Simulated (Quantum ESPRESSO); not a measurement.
# E(M) of CrSe2

How stiff is the total moment of CrSe2, and does E(M) have further minima?

Method: LDA; plane waves with GBRV 1.5 LDA potentials, no spin-orbit coupling, in Quantum ESPRESSO 7.5.

## Step 1: The structure

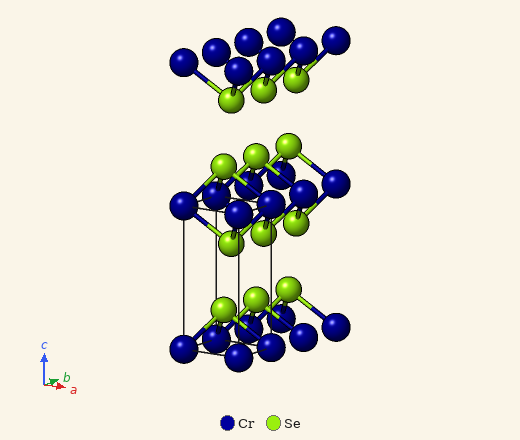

The starting structure, seen slightly off an axis (chromium blue, selenium green). 1×3×2 cells are drawn. Bonds to atoms that aren't drawn are left out. Some periodic images of atoms are drawn too.

Coordinates:

```cif
data_structure
_symmetry_space_group_name_H-M 'P-3m1'
_symmetry_Int_Tables_number 164
_cell_length_a 3.5281
_cell_length_b 3.5281
_cell_length_c 5.7730
_cell_angle_alpha 90.000
_cell_angle_beta 90.000
_cell_angle_gamma 120.000
_cell_volume 62.23
loop_
_atom_site_label
_atom_site_type_symbol
_atom_site_symmetry_multiplicity
_atom_site_Wyckoff_symbol
_atom_site_fract_x
_atom_site_fract_y
_atom_site_fract_z
_atom_site_occupancy
Cr1 Cr 1 a 0.00000 0.00000 0.00000 1
Se1 Se 2 d 0.66667 0.33333 0.75285 1
```

The cell comes from Materials Project 2023-11-01, a database of computed structures, and need not be the stable phase.

## Step 2: The free run

File pw.in:

```
&CONTROL
  calculation = 'scf'
  prefix = 'pwscf'
  outdir = './tmp'
  pseudo_dir = './pseudo'
  disk_io = 'nowf'
/
&SYSTEM
  ibrav = 0
  celldm(1) = 8
  nat = 3
  ntyp = 2
  ecutwfc = 40
  ecutrho = 280
  nbnd = 22
  occupations = 'smearing'
  smearing = 'fd'
  degauss = 0.00734986
  nspin = 2
  starting_magnetization(1) = 0.2143
  starting_magnetization(2) = 0
/
&ELECTRONS
  conv_thr = 6d-09
  electron_maxstep = 150
  mixing_beta = 0.3
/
ATOMIC_SPECIES
Cr     51.9961 cr_lda_v1.5.uspp.F.UPF
Se     78.9710 se_lda_v1.uspp.F.UPF
CELL_PARAMETERS alat
   0.8333847648077    0.0000000000000    0.0000000000000
  -0.4166923824039    0.7217323774408    0.0000000000000
   0.0000000000000    0.0000000000000    1.3636799600999
ATOMIC_POSITIONS crystal
Cr      0.0000000000    0.0000000000    0.0000000000
Se      0.6666666700    0.3333333300    0.7528510100
Se      0.3333333300    0.6666666700    0.2471489900
K_POINTS automatic
8 8 4 0 0 0
```

Started as:

```sh
$ OMP_NUM_THREADS=1 mpirun -n 2 pw.x -nk 2 -in pw.in > pw.out
```

The program printed:

```text
Program PWSCF v.7.5 starts

     Message from routine setup:
     using ibrav=0 with symmetry is DISCOURAGED, use correct ibrav instead

     K-points division:     npool     =       2
     Subspace diagonalization in iterative solution of the eigenvalue problem:

     G-vector sticks info
     --------------------
     sticks:   dense  smooth     PW     G-vecs:    dense   smooth      PW
     Sum         847     499    151                33233    14401    2431

     Using Slab Decomposition

     bravais-lattice index     =            0
     lattice parameter (alat)  =       8.0000  a.u.
     unit-cell volume          =     419.9564 (a.u.)^3
     number of atoms/cell      =            3
     number of atomic types    =            2
     number of electrons       =        26.00
     number of Kohn-Sham states=           22
     kinetic-energy cutoff     =      40.0000  Ry
     charge density cutoff     =     280.0000  Ry
     scf convergence threshold =      6.0E-09
     mixing beta               =       0.3000
     number of iterations used =            8  plain     mixing
     Exchange-correlation= SLA  PZ   NOGX NOGC
                           (   1   1   0   0   0   0   0)

     celldm(1)=   8.000000  celldm(2)=   0.000000  celldm(3)=   0.000000
     celldm(4)=   0.000000  celldm(5)=   0.000000  celldm(6)=   0.000000

     crystal axes: (cart. coord. in units of alat)
               a(1) = (   0.833385   0.000000   0.000000 )
               a(2) = (  -0.416692   0.721732   0.000000 )
               a(3) = (   0.000000   0.000000   1.363680 )

     reciprocal axes: (cart. coord. in units 2 pi/alat)
               b(1) = (  1.199926  0.692778 -0.000000 )
               b(2) = (  0.000000  1.385555  0.000000 )
               b(3) = (  0.000000 -0.000000  0.733310 )

     PseudoPot. # 1 for Cr read from file:
     cr_lda_v1.5.uspp.F.UPF
     Pseudo is Ultrasoft + core correction, Zval = 14.0
     Generated by new atomic code, or converted to UPF format
     Using radial grid of  857 points,  6 beta functions with:
                l(1) =   0
                l(2) =   0
                l(3) =   1
                l(4) =   1
                l(5) =   2
                l(6) =   2
     Q(r) pseudized with  8 coefficients,  rinner =    0.950   0.950   0.950
                                                       0.950   0.950

     PseudoPot. # 2 for Se read from file:
     se_lda_v1.uspp.F.UPF
     Pseudo is Ultrasoft + core correction, Zval =  6.0
     Generated by new atomic code, or converted to UPF format
     Using radial grid of  877 points,  6 beta functions with:
                l(1) =   0
                l(2) =   0
                l(3) =   1
                l(4) =   1
                l(5) =   2
                l(6) =   2
     Q(r) pseudized with  8 coefficients,  rinner =    1.300   1.300   1.300
                                                       1.300   1.300

     atomic species   valence    mass     pseudopotential
     Cr               14.00    51.99610     Cr( 1.00)
     Se                6.00    78.97100     Se( 1.00)

     Starting magnetic structure
     atomic species   magnetization
     Cr              0.214
     Se              0.000

     12 Sym. Ops., with inversion, found

   Cartesian axes

     site n.     atom                  positions (alat units)
         1        Cr     tau(   1) = (   0.0000000   0.0000000   0.0000000  )
         2        Se     tau(   2) = (   0.4166924   0.2405775   1.0266478  )
         3        Se     tau(   3) = (  -0.0000000   0.4811549   0.3370321  )

     number of k points=    35  Fermi-Dirac smearing, width (Ry)=  0.0073
                       cart. coord. in units 2pi/alat
        k(    1) = (   0.0000000   0.0000000   0.0000000), wk =   0.0039062
        k(    2) = (   0.0000000   0.0000000   0.1833275), wk =   0.0078125
        k(    3) = (   0.0000000   0.0000000  -0.3666549), wk =   0.0039062
        k(    4) = (   0.0000000   0.1731944   0.0000000), wk =   0.0234375
        k(    5) = (   0.0000000   0.1731944   0.1833275), wk =   0.0234375
        [... 30 further k-points ...]

     Dense  grid:    33233 G-vectors     FFT dimensions: (  36,  36,  60)

     Smooth grid:    14401 G-vectors     FFT dimensions: (  27,  27,  45)

     Check: negative core charge=   -0.000002
     Generating pointlists ...
     new r_m :   0.2423 (alat units)  1.9386 (a.u.) for type    1
     new r_m :   0.2423 (alat units)  1.9386 (a.u.) for type    2

     Initial potential from superposition of free atoms

     starting charge      24.9999, renormalised to      26.0000

     negative rho (up, down):  7.979E-04 5.134E-04
     Starting wfcs are   18 randomized atomic wfcs +    4 random wfcs

     Self-consistent Calculation

     iteration #  1     ecut=    40.00 Ry     beta= 0.30
     Davidson diagonalization with overlap
     ethr =  1.00E-02,  avg # of iterations =  5.2

     negative rho (up, down):  6.181E-04 8.899E-04

     total energy              =    -261.72346027 Ry
     estimated scf accuracy    <       0.83163779 Ry

     total magnetization       =     2.00 Bohr mag/cell
     absolute magnetization    =     2.34 Bohr mag/cell

     iteration #  2     ecut=    40.00 Ry     beta= 0.30
     Davidson diagonalization with overlap
     ethr =  3.20E-03,  avg # of iterations =  2.1

     negative rho (up, down):  4.226E-04 8.711E-04

     total energy              =    -261.64096378 Ry
     estimated scf accuracy    <       3.04983495 Ry

     total magnetization       =     2.07 Bohr mag/cell
     absolute magnetization    =     2.38 Bohr mag/cell

     iteration #  3     ecut=    40.00 Ry     beta= 0.30
     Davidson diagonalization with overlap
     ethr =  3.20E-03,  avg # of iterations =  1.2

     negative rho (up, down):  7.376E-05 1.165E-03

     total energy              =    -261.93045044 Ry
     estimated scf accuracy    <       0.11331825 Ry

     total magnetization       =     2.10 Bohr mag/cell
     absolute magnetization    =     2.69 Bohr mag/cell

     [... further iterations left out ...]

     iteration #  9     ecut=    40.00 Ry     beta= 0.30
     Davidson diagonalization with overlap
     ethr =  1.65E-08,  avg # of iterations =  1.3

     negative rho (up, down):  0.000E+00 1.613E-03

     total energy              =    -261.94352555 Ry
     estimated scf accuracy    <       0.00000053 Ry

     total magnetization       =     2.16 Bohr mag/cell
     absolute magnetization    =     2.93 Bohr mag/cell

     iteration # 10     ecut=    40.00 Ry     beta= 0.30
     Davidson diagonalization with overlap
     ethr =  2.02E-09,  avg # of iterations =  3.1

     negative rho (up, down):  0.000E+00 1.613E-03

     total energy              =    -261.94352579 Ry
     estimated scf accuracy    <       0.00000031 Ry

     total magnetization       =     2.16 Bohr mag/cell
     absolute magnetization    =     2.93 Bohr mag/cell

     iteration # 11     ecut=    40.00 Ry     beta= 0.30
     Davidson diagonalization with overlap
     ethr =  1.18E-09,  avg # of iterations =  1.4

     negative rho (up, down):  0.000E+00 1.614E-03

     total energy              =    -261.94352583 Ry
     estimated scf accuracy    <          8.0E-09 Ry

     total magnetization       =     2.16 Bohr mag/cell
     absolute magnetization    =     2.93 Bohr mag/cell

     iteration # 12     ecut=    40.00 Ry     beta= 0.30
     Davidson diagonalization with overlap
     ethr =  3.07E-11,  avg # of iterations =  5.8

     negative rho (up, down):  0.000E+00 1.614E-03

     Magnetic moment per site  (integrated on atomic sphere of radius R)
     atom   1 (R=0.242)  charge= 12.1003  magn=  2.3093
     atom   2 (R=0.242)  charge=  3.6741  magn= -0.1398
     atom   3 (R=0.242)  charge=  3.6741  magn= -0.1398

     End of self-consistent calculation

     [... lines left out ...]
     the Fermi energy is     7.6070 ev

!    total energy              =    -261.94352585 Ry
     estimated scf accuracy    <          3.0E-09 Ry
     smearing contrib. (-TS)   =      -0.00472793 Ry
     internal energy E=F+TS    =    -261.93879792 Ry

     The total energy is F=E-TS. E is the sum of the following terms:
     one-electron contribution =    -141.79252456 Ry
     hartree contribution      =      80.10354193 Ry
     xc contribution           =     -80.74158139 Ry
     ewald contribution        =    -119.50823391 Ry

     total magnetization       =     2.16 Bohr mag/cell
     absolute magnetization    =     2.93 Bohr mag/cell

     convergence has been achieved in  12 iterations

=------------------------------------------------------------------------------=
   JOB DONE.
=------------------------------------------------------------------------------=
```

It took 34 s on 2 MPI ranks of Arm Neoverse V1, shared host; peak memory 0.27 GiB; 68 s of CPU time.

Spin moment in the atom's sphere by atom:

```csv
atom,spin moment in the atom's sphere (μB)
Cr1,2.31
Se2,-0.14
Se3,-0.14
```

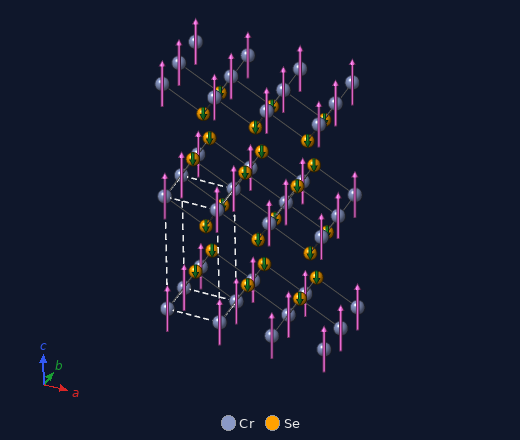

Spin moment in the atom's sphere as arrows, the longest 2.31 μB. Up and down stand for the sign. Arrows give size and sign along the axis of quantisation, drawn up and down the page. Each arrow also spans its atom, so small moments look longer than they are. The two directions have two colours. Bonds to atoms that aren't drawn are left out. 3×2×2 cells are drawn. Some periodic images of atoms are drawn too.

Numbers from this step:

- smearing term TS: 0.06433 eV
- magnetization: 2.165 μB
- absolute magnetization: 2.934 μB
- final state: ferromagnetic

## Step 3: Moment fixed at 0 μB

The two spin channels are filled to separate Fermi energies, so that the total moment meets the target. Half of the up one less the down one is the slope dE/dM.

Changes to pw.in since step 2:

```diff
@@ -19,4 +19,5 @@
   nspin = 2
-  starting_magnetization(1) = 0.2143
+  starting_magnetization(1) = 0.0107
   starting_magnetization(2) = 0
+  tot_magnetization = 0
 /
```

The program printed:

```text
     [... lines left out ...]
Program PWSCF v.7.5 starts
     [... lines left out ...]
     number of atoms/cell      =            3
     [... lines left out ...]
     number of electrons       =        26.00 (up:  13.00, down:  13.00)
     number of Kohn-Sham states=           22
     kinetic-energy cutoff     =      40.0000  Ry
     charge density cutoff     =     280.0000  Ry
     scf convergence threshold =      6.0E-09
     [... lines left out ...]
     12 Sym. Ops., with inversion, found
     [... lines left out ...]
     number of k points=    35  Fermi-Dirac smearing, width (Ry)=  0.0073
     [... lines left out ...]
     iteration # 13     ecut=    40.00 Ry     beta= 0.30
     [... lines left out ...]
     Magnetic moment per site  (integrated on atomic sphere of radius R)
     atom   1 (R=0.242)  charge= 12.0932  magn=  0.0001
     atom   2 (R=0.242)  charge=  3.6573  magn= -0.0000
     atom   3 (R=0.242)  charge=  3.6573  magn= -0.0000
     [... lines left out ...]
     the spin up/dw Fermi energies are     7.8006    7.8007 ev
!    total energy              =    -261.91241269 Ry
     estimated scf accuracy    <          1.6E-09 Ry
     smearing contrib. (-TS)   =      -0.01012840 Ry
     [... lines left out ...]
     total magnetization       =    -0.00 Bohr mag/cell
     absolute magnetization    =     0.00 Bohr mag/cell
     convergence has been achieved in  13 iterations
```

Run time: 37 s. Hardware: 2 MPI ranks; peak memory 0.27 GiB.

Read from the output:

```
magnetization                                 : 0 μB
absolute magnetization                        : 0 μB
half the difference of the two Fermi energies : -0.1 meV
largest moment                                : 0 μB
```

## Step 4: Moment fixed at 0.365 μB

Changes to pw.in since step 3:

```diff
@@ -19,5 +19,5 @@
   nspin = 2
-  starting_magnetization(1) = 0.0107
+  starting_magnetization(1) = 0.0261
   starting_magnetization(2) = 0
-  tot_magnetization = 0
+  tot_magnetization = 0.365
 /
```

The program printed:

```text
     [... lines left out ...]
Program PWSCF v.7.5 starts
     [... lines left out ...]
     number of atoms/cell      =            3
     [... lines left out ...]
     number of electrons       =        26.00 (up:  13.18, down:  12.82)
     number of Kohn-Sham states=           22
     kinetic-energy cutoff     =      40.0000  Ry
     charge density cutoff     =     280.0000  Ry
     scf convergence threshold =      6.0E-09
     [... lines left out ...]
     12 Sym. Ops., with inversion, found
     [... lines left out ...]
     number of k points=    35  Fermi-Dirac smearing, width (Ry)=  0.0073
     [... lines left out ...]
     iteration # 16     ecut=    40.00 Ry     beta= 0.30
     [... lines left out ...]
     Magnetic moment per site  (integrated on atomic sphere of radius R)
     atom   1 (R=0.242)  charge= 12.0933  magn=  0.4726
     atom   2 (R=0.242)  charge=  3.6581  magn= -0.0489
     atom   3 (R=0.242)  charge=  3.6581  magn= -0.0489
     [... lines left out ...]
     the spin up/dw Fermi energies are     7.6954    7.9009 ev
!    total energy              =    -261.91383089 Ry
     estimated scf accuracy    <          4.2E-10 Ry
     smearing contrib. (-TS)   =      -0.00993498 Ry
     [... lines left out ...]
     total magnetization       =     0.37 Bohr mag/cell
     absolute magnetization    =     0.65 Bohr mag/cell
     convergence has been achieved in  16 iterations
```

The job ended after 43 s (2 MPI ranks; peak memory 0.27 GiB).

Spin moment in the atom's sphere by atom:

```csv
atom,spin moment in the atom's sphere (μB)
Cr1,0.473
Se2,-0.049
Se3,-0.049
```

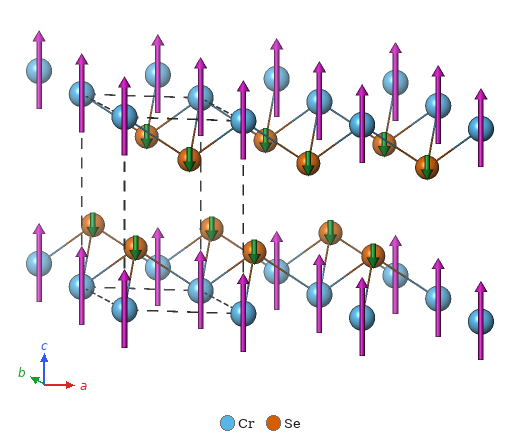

Spin moment in the atom's sphere as arrows, the longest 0.473 μB. Up and down stand for the sign. Arrows give size and sign along the axis of quantisation, drawn up and down the page. Each arrow also spans its atom, so small moments look longer than they are. The two directions have two colours. Bonds to atoms that aren't drawn are left out. 3×2×1 cells are drawn. Some periodic images of atoms are drawn too.

Read from the output:

```
magnetization                                 : 0.365 μB
absolute magnetization                        : 0.652 μB
half the difference of the two Fermi energies : -102.7 meV
```

## Step 5: Moment fixed at 0.731 μB

Changes to pw.in since step 4:

```diff
@@ -19,5 +19,5 @@
   nspin = 2
-  starting_magnetization(1) = 0.0261
+  starting_magnetization(1) = 0.0522
   starting_magnetization(2) = 0
-  tot_magnetization = 0.365
+  tot_magnetization = 0.731
 /
```

The program printed:

```text
     [... lines left out ...]
Program PWSCF v.7.5 starts
     [... lines left out ...]
     number of atoms/cell      =            3
     [... lines left out ...]
     number of electrons       =        26.00 (up:  13.37, down:  12.63)
     number of Kohn-Sham states=           22
     kinetic-energy cutoff     =      40.0000  Ry
     charge density cutoff     =     280.0000  Ry
     scf convergence threshold =      6.0E-09
     [... lines left out ...]
     12 Sym. Ops., with inversion, found
     [... lines left out ...]
     number of k points=    35  Fermi-Dirac smearing, width (Ry)=  0.0073
     [... lines left out ...]
     iteration # 13     ecut=    40.00 Ry     beta= 0.30
     [... lines left out ...]
     Magnetic moment per site  (integrated on atomic sphere of radius R)
     atom   1 (R=0.242)  charge= 12.0938  magn=  0.9243
     atom   2 (R=0.242)  charge=  3.6602  magn= -0.0919
     atom   3 (R=0.242)  charge=  3.6602  magn= -0.0919
     [... lines left out ...]
     the spin up/dw Fermi energies are     7.6153    7.9895 ev
!    total energy              =    -261.91777123 Ry
     estimated scf accuracy    <          1.8E-09 Ry
     smearing contrib. (-TS)   =      -0.00970911 Ry
     [... lines left out ...]
     total magnetization       =     0.73 Bohr mag/cell
     absolute magnetization    =     1.27 Bohr mag/cell
     convergence has been achieved in  13 iterations
```

It took 36 s on 2 MPI ranks; peak memory 0.27 GiB.

This step gave:

* magnetization: 0.731 μB
* absolute magnetization: 1.266 μB
* half the difference of the two Fermi energies: -187.1 meV
* largest moment: 0.9243 μB

## Step 6: All moments

The runs not shown differ in the target, the start and the number of states alone. The point at 2.16 μB is the free run, entered with slope zero.

The energy over the lowest by total spin moment:

```csv
total spin moment (μB a cell),energy over the lowest (meV a cell)
0.00,423
0.36,404
0.73,350
1.10,270
1.46,170
1.83,64.2
2.16,0
2.19,0.464
2.56,63.7
2.92,213
```

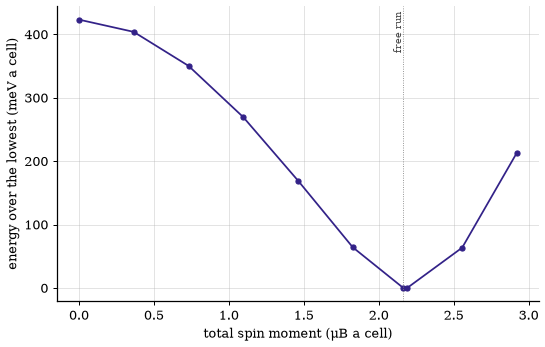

Energy over the lowest, plotted against total spin moment.

The dE/dM by total spin moment:

```csv
total spin moment (μB a cell),dE/dM (meV/μB)
0.00,-0.0753
0.36,-103
0.73,-187
1.10,-252
1.46,-290
1.83,-271
2.16,0
2.19,32.9
2.56,296
2.92,504
```

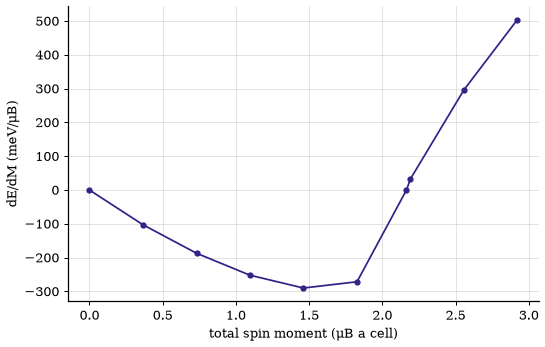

dE/dM, plotted against total spin moment.

The largest site moment by total spin moment:

```csv
total spin moment (μB a cell),largest site moment (μB)
0.00,1.2e-4
0.36,0.473
0.73,0.924
1.10,1.35
1.46,1.73
1.83,2.08
2.16,2.31
2.19,2.32
2.56,2.44
2.92,2.55
```

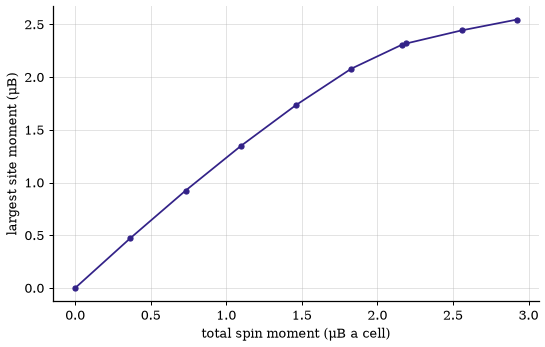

Largest site moment against total spin moment.

## Step 7: Outcome

| Quantity | Value |
| --- | --- |
| moment of the free run | 2.16 μB a cell |
| energy at zero total moment | 423 meV a cell over the lowest |
| ΔE/ΔM² from the lowest point to 2.56 and to 1.83 μB | 414 and 563 meV/μB² |

At zero total moment the site moments vanish, so the 423 meV a cell is the energy of forming them. The points show one minimum alone. The cell holds one seeded atom, so opposed orders, which may lie lower, cannot form in it. Energies are free energies at an electronic temperature of 1160 K, which lowers moments and differences where the moments are itinerant.

[Logs and program files are shortened in this print: banners, set-up blocks, solver, clock and traceback lines can be left out without a mark of their own.]

[Logs are printed without paths, hosts, clocks, repeated set-up lines and the standing remarks that a program may print on its own settings, such as how far it seeks lower states.]

[Hosts, paths, dates, database ids (printed as entryN), source tags and the programs' standing remarks are cut or masked in the printed files.]

[Where a cell is said to come from a database of computed structures, the database is the Materials Project.]
